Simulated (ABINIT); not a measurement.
## PbF$_{2}$: Bethe–Salpeter calculation (part 1 of 2)

System: PbF$_{2}$ (Fm-3m, 3 atoms in the cell).
Method: Kohn-Sham DFT of a periodic cell, PBE, PseudoDojo NC SR PBE v0.4.1 standard, BSE, no spin polarisation (ABINIT 10.8.3).

The structure derives from an entry of the Crystallography Open Database.

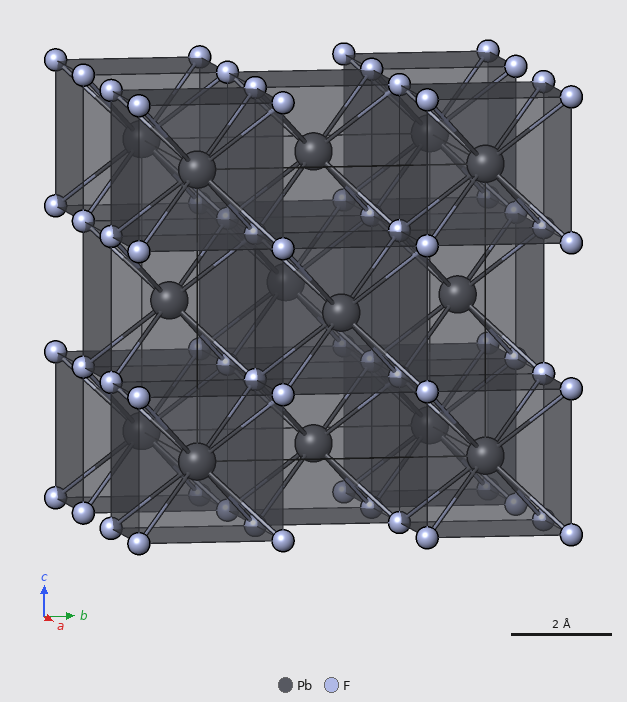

**Figure 1.** The structure as given in the input (polyhedral view of the cell 4 times as large as that of the calculation, set on its symmetry axes, seen slightly off an axis; polyhedra are completed across the faces of the cell). An atom can appear more than once, as a periodic image.

Input file:
```
# Datasets
ndtset 3

# Pseudopotentials
pp_dirpath "./"
pseudos "Pb.upf, F.upf"

# Structure
acell 3*1.0
rprim
     0.0000000000     5.6005057265     5.6005057265
     5.6005057265     0.0000000000     5.6005057265
     5.6005057265     5.6005057265     0.0000000000
ntypat 2
znucl 82 9
natom 3
typat 1 2 2
xred
            0.0            0.0            0.0
            3/4            3/4            3/4
            1/4            1/4            1/4

# Plane-wave basis
ecut 35.0

# k points
kptopt 1
ngkpt 5 5 5
nshiftk 1
shiftk 0.11 0.21 0.31
chksymbreak 0
istwfk *1

# Exchange and correlation
ixc 11

# Bands and occupations
occopt 1

# SCF cycle
nstep 80
diemac 6.0

# Output
iomode 3
prteig 0
prtebands 0

# Dataset 1: ground state
nband1 14
tolvrs1 1.0e-12
prtden1 1
prtwf1 0
ngkpt1 5 5 5
nshiftk1 1
shiftk1 0.0 0.0 0.0

# Dataset 2: empty bands at fixed density
iscf2 -2
getden2 1
nband2 23
nbdbuf2 4
tolwfr2 1.0e-12
nstep2 120
prtden2 0

# Dataset 3: Bethe-Salpeter equation, Tamm-Dancoff
optdriver3 99
getwfk3 2
getden3 1
bs_calctype3 1
mbpt_sciss3 2.6 eV
bs_exchange_term3 1
bs_coulomb_term3 21
mdf_epsinf3 3.31
bs_coupling3 0
bs_algorithm3 2
bs_haydock_niter3 200
bs_haydock_tol3 0.02 0.0
bs_loband3 9
nband3 17
ecutwfn3 25.0
ecuteps3 4.0
bs_freq_mesh3 0.0 16.0 0.05 eV
zcut3 0.2 eV
inclvkb3 2
```

Run on 1 thread of Intel Xeon (Granite Rapids), 128 GiB of memory available, shared host.

Command:
```bash
abinit run.abi > log 2>&1
```

Output:
```
.Version 10.8.3 of ABINIT
 DATASET    1 : space group Fm -3 m (#225); Bravais cF (face-center cubic)
================================================================================
 Values of the parameters that define the memory need for DATASET  1.
     intxc =       0    ionmov =       0      iscf =       7    lmnmax =       6
     lnmax =       6     mgfft =      45  mpssoang =       3    mqgrid =    3001
     natom =       3  nloc_mem =       1    nspden =       1   nspinor =       1
    nsppol =       1      nsym =      48    n1xccc =    2501    ntypat =       2
    occopt =       1   xclevel =       2
       mpw =        3495          nfft =       91125          nkpt =          10
================================================================================
================================================================================

 DATASET    2 : space group Fm -3 m (#225); Bravais cF (face-center cubic)
================================================================================
 Values of the parameters that define the memory need for DATASET  2.
     intxc =       0    ionmov =       0      iscf =      -2    lmnmax =       6
     lnmax =       6     mgfft =      45  mpssoang =       3    mqgrid =    3001
     natom =       3  nloc_mem =       1    nspden =       1   nspinor =       1
    nsppol =       1      nsym =      48    n1xccc =    2501    ntypat =       2
    occopt =       1   xclevel =       2
       mpw =        3498          nfft =       91125          nkpt =         125
================================================================================
================================================================================

 DATASET    3 : space group Fm -3 m (#225); Bravais cF (face-center cubic)
================================================================================
 Values of the parameters that define the memory need for DATASET  3.
     intxc =       0    ionmov =       0      iscf =       7    lmnmax =       6
     lnmax =       6     mgfft =      36  mpssoang =       3    mqgrid =    3001
     natom =       3  nloc_mem =       1    nspden =       1   nspinor =       1
    nsppol =       1      nsym =      48    n1xccc =    2501    ntypat =       2
    occopt =       1   xclevel =       2
       mpw =        2122          nfft =       46656          nkpt =         125
================================================================================
================================================================================

--------------------------------------------------------------------------------
------------- Echo of variables that govern the present computation ------------
--------------------------------------------------------------------------------
 -outvars: echo values of preprocessed input variables --------
            acell      1.0000000000E+00  1.0000000000E+00  1.0000000000E+00 Bohr
              amu      2.07200000E+02  1.89984032E+01
  bs_coulomb_term1         11
  bs_coulomb_term2         11
  bs_coulomb_term3         21
     bs_freq_mesh1     0.00000000E+00  0.00000000E+00  3.67493222E-04 Hartree
     bs_freq_mesh2     0.00000000E+00  0.00000000E+00  3.67493222E-04 Hartree
     bs_freq_mesh3     0.00000000E+00  5.87989155E-01  1.83746611E-03 Hartree
 bs_haydock_niter1        100
 bs_haydock_niter2        100
 bs_haydock_niter3        200
        bs_loband1          0
        bs_loband2          0
        bs_loband3          9
      chksymbreak           0
           diemac      6.00000000E+00
             ecut1     3.50000000E+01 Hartree
             ecut2     3.50000000E+01 Hartree
             ecut3     2.50000000E+01 Hartree
          ecuteps1     0.00000000E+00 Hartree
          ecuteps2     0.00000000E+00 Hartree
          ecuteps3     4.00000000E+00 Hartree
          ecutwfn1     0.00000000E+00 Hartree
          ecutwfn2     0.00000000E+00 Hartree
          ecutwfn3     2.50000000E+01 Hartree
           getden1          0
           getden2          1
           getden3          1
           getwfk1          0
           getwfk2          0
           getwfk3          2
             iscf1          7
             iscf2         -2
             iscf3          7
              ixc          11
           jdtset        1    2    3
                       outvar_i_n : Printing only first  50 k-points.
         kptrlatt        5    0    0      0    5    0      0    0    5
          kptrlen      3.96015558E+01
       mbpt_sciss1     0.00000000E+00 Hartree
       mbpt_sciss2     0.00000000E+00 Hartree
       mbpt_sciss3     9.55482377E-02 Hartree
       mdf_epsinf1     0.00000000E+00
       mdf_epsinf2     0.00000000E+00
       mdf_epsinf3     3.31000000E+00
            natom           3
            nband1         14
            nband2         23
            nband3         17
           nbdbuf1          0
           nbdbuf2          4
           nbdbuf3          0
           ndtset           3
            ngfft1         45      45      45
            ngfft2         45      45      45
            ngfft3         36      36      36
             nkpt1         10
             nkpt2        125
             nkpt3        125
           npweps1          0
           npweps2          0
           npweps3        137
            nstep1         80
            nstep2        120
            nstep3         80
             nsym          48
           ntypat           2
        optdriver1          0
        optdriver2          0
        optdriver3         99
           prtden1          1
           prtden2          0
           prtden3          1
        prtebands           0
           prteig           0
            prtwf1          0
            prtwf2          1
            prtwf3          1
            rprim      0.0000000000E+00  5.6005057265E+00  5.6005057265E+00
                       5.6005057265E+00  0.0000000000E+00  5.6005057265E+00
                       5.6005057265E+00  5.6005057265E+00  0.0000000000E+00
           shiftk1     0.00000000E+00  0.00000000E+00  0.00000000E+00
           shiftk2     1.10000000E-01  2.10000000E-01  3.10000000E-01
           shiftk3     1.10000000E-01  2.10000000E-01  3.10000000E-01
          spgroup         225
           tolvrs1     1.00000000E-12
           tolvrs2     0.00000000E+00
           tolvrs3     0.00000000E+00
           tolwfr1     0.00000000E+00
           tolwfr2     1.00000000E-12
           tolwfr3     0.00000000E+00
            typat      1  2  2
                       outvars : Printing only first  50 k-points.
           xangst      0.0000000000E+00  0.0000000000E+00  0.0000000000E+00
                       4.4454899970E+00  4.4454899970E+00  4.4454899970E+00
                       1.4818299990E+00  1.4818299990E+00  1.4818299990E+00
            xcart      0.0000000000E+00  0.0000000000E+00  0.0000000000E+00
                       8.4007585897E+00  8.4007585897E+00  8.4007585897E+00
                       2.8002528632E+00  2.8002528632E+00  2.8002528632E+00
             xred      0.0000000000E+00  0.0000000000E+00  0.0000000000E+00
                       7.5000000000E-01  7.5000000000E-01  7.5000000000E-01
                       2.5000000000E-01  2.5000000000E-01  2.5000000000E-01
             zcut1     3.67493260E-03 Hartree
             zcut2     3.67493260E-03 Hartree
             zcut3     7.34986444E-03 Hartree
            znucl       82.00000    9.00000

================================================================================

 chkinp: Checking input parameters for consistency, jdtset=   1.

 chkinp: Checking input parameters for consistency, jdtset=   2.

 chkinp: Checking input parameters for consistency, jdtset=   3.

================================================================================
== DATASET  1 ==================================================================

--- !DatasetInfo
iteration_state: {dtset: 1, }
dimensions: {natom: 3, nkpt: 10, mband: 14, nsppol: 1, nspinor: 1, nspden: 1, mpw: 3495, }
cutoff_energies: {ecut:  35.0, pawecutdg:  -1.0, }
electrons: {nelect:   2.80000000E+01, charge:   0.00000000E+00, occopt:   1.00000000E+00, tsmear:   1.00000000E-02, }
meta: {optdriver: 0, ionmov: 0, optcell: 0, iscf: 7, paral_kgb: 0, }
...

 Exchange-correlation functional for the present dataset will be:
  GGA: Perdew-Burke-Ernzerhof functional - ixc=11
  J.P.Perdew, K.Burke, M.Ernzerhof, PRL 77, 3865 (1996)

 Real(R)+Recip(G) space primitive vectors, cartesian coordinates (Bohr,Bohr^-1):
 R(1)=  0.0000000  5.6005057  5.6005057  G(1)= -0.0892777  0.0892777  0.0892777
 R(2)=  5.6005057  0.0000000  5.6005057  G(2)=  0.0892777 -0.0892777  0.0892777
 R(3)=  5.6005057  5.6005057  0.0000000  G(3)=  0.0892777  0.0892777 -0.0892777
 Unit cell volume ucvol=  3.5132717E+02 bohr^3
 Angles (23,13,12)=  6.00000000E+01  6.00000000E+01  6.00000000E+01 degrees

 getcut: wavevector=  0.0000  0.0000  0.0000  ngfft=  45  45  45
         ecut(hartree)=     35.000   => boxcut(ratio)=   2.08599

--- Pseudopotential description ------------------------------------------------
- pspini: atom type   1  psp file is ./Pb.upf
  82.00000  14.00000  171031                  znucl, zion, pspdat
12 -101130 2 -1 1678                          pspcod,pspxc,lmax,lloc,mmax
     nproj     2     2     2

- pspini: atom type   2  psp file is ./F.upf
   9.00000   7.00000  171031                  znucl, zion, pspdat
12 -101130 2 -1 832                           pspcod,pspxc,lmax,lloc,mmax
     nproj     2     2     1

   1.51954629E+03                                ecore*ucvol(ha*bohr**3)
--------------------------------------------------------------------------------

================================================================================

--- !BeginCycle
iteration_state: {dtset: 1, }
solver: {iscf: 7, nstep: 80, nline: 4, wfoptalg: 0, }
tolerances: {tolvrs: 1.00E-12, }
...

     iter   Etot(hartree)      deltaE(h)  residm     vres2
 ETOT  1  -118.77072953478    -1.188E+02 3.324E-01 1.032E+01
 ETOT  2  -119.59481518896    -8.241E-01 6.172E-02 9.099E+02
 ETOT  3  -119.65494227822    -6.013E-02 5.064E-04 6.347E+02
 ETOT  4  -119.67069883737    -1.576E-02 2.173E-05 5.522E+02
 ETOT  5  -119.77167471764    -1.010E-01 1.573E-03 5.026E+01
 ETOT  6  -119.77973027986    -8.056E-03 6.530E-05 1.112E+01
 ETOT  7  -119.78202135174    -2.291E-03 3.383E-05 2.692E-01
 ETOT  8  -119.78207476883    -5.342E-05 5.674E-07 3.023E-02
 ETOT  9  -119.78208094005    -6.171E-06 1.820E-07 1.231E-03
 ETOT 10  -119.78208121464    -2.746E-07 5.440E-09 1.851E-05
 ETOT 11  -119.78208121757    -2.937E-09 5.814E-10 5.267E-06
 ETOT 12  -119.78208121889    -1.317E-09 2.536E-11 7.613E-08
 ETOT 13  -119.78208121891    -2.589E-11 1.268E-12 9.341E-10
 ETOT 14  -119.78208121891     3.979E-12 7.134E-14 3.390E-10
 ETOT 15  -119.78208121891    -4.107E-12 1.045E-14 2.618E-12
 ETOT 16  -119.78208121891     3.254E-12 2.241E-16 2.597E-13

 At SCF step   16       vres2   =  2.60E-13 < tolvrs=  1.00E-12 =>converged.

 Cartesian components of stress tensor (hartree/bohr^3)
  sigma(1 1)= -4.13083024E-05  sigma(3 2)=  0.00000000E+00
  sigma(2 2)= -4.13083024E-05  sigma(3 1)=  0.00000000E+00
  sigma(3 3)= -4.13083024E-05  sigma(2 1)=  0.00000000E+00

--- !ResultsGS
iteration_state: {dtset: 1, }
comment   : Summary of ground state results
lattice_vectors:
- [  0.0000000,   5.6005057,   5.6005057, ]
- [  5.6005057,   0.0000000,   5.6005057, ]
- [  5.6005057,   5.6005057,   0.0000000, ]
lattice_lengths: [   7.92031,    7.92031,    7.92031, ]
lattice_angles: [ 60.000,  60.000,  60.000, ] # degrees, (23, 13, 12)
lattice_volume:   3.5132717E+02
convergence: {deltae:  3.254E-12, res2:  2.597E-13, residm:  2.241E-16, diffor: null, }
etotal    :  -1.19782081E+02
entropy   :   0.00000000E+00
fermie    :   3.77507911E-02
cartesian_stress_tensor: # hartree/bohr^3
- [ -4.13083024E-05,   0.00000000E+00,   0.00000000E+00, ]
- [  0.00000000E+00,  -4.13083024E-05,   0.00000000E+00, ]
- [  0.00000000E+00,   0.00000000E+00,  -4.13083024E-05, ]
pressure_GPa:   1.2153E+00
xred      :
- [  0.0000E+00,   0.0000E+00,   0.0000E+00, Pb]
- [  7.5000E-01,   7.5000E-01,   7.5000E-01,  F]
- [  2.5000E-01,   2.5000E-01,   2.5000E-01,  F]
cartesian_forces: # hartree/bohr
- [ -8.01310142E-30,   8.01310142E-30,  -8.01310142E-30, ]
- [  1.60262028E-29,  -4.00655071E-29,   5.20851592E-29, ]
- [ -8.01310142E-30,   3.20524057E-29,  -4.40720578E-29, ]
force_length_stats: {min:   1.38790988E-29, max:   6.76383608E-29, mean:   4.55328084E-29, }
...

 Integrated electronic density in atomic spheres:
 ------------------------------------------------
 Atom  Sphere_radius  Integrated_density
    1        2.00000         10.05407629
    2        2.00000          7.00153124
    3        2.00000          7.00153124
================================================================================

 ----iterations are completed or convergence reached----
```

Hardware: one thread of Intel Xeon 6975P-C (Granite Rapids). The machine was shared with other jobs.
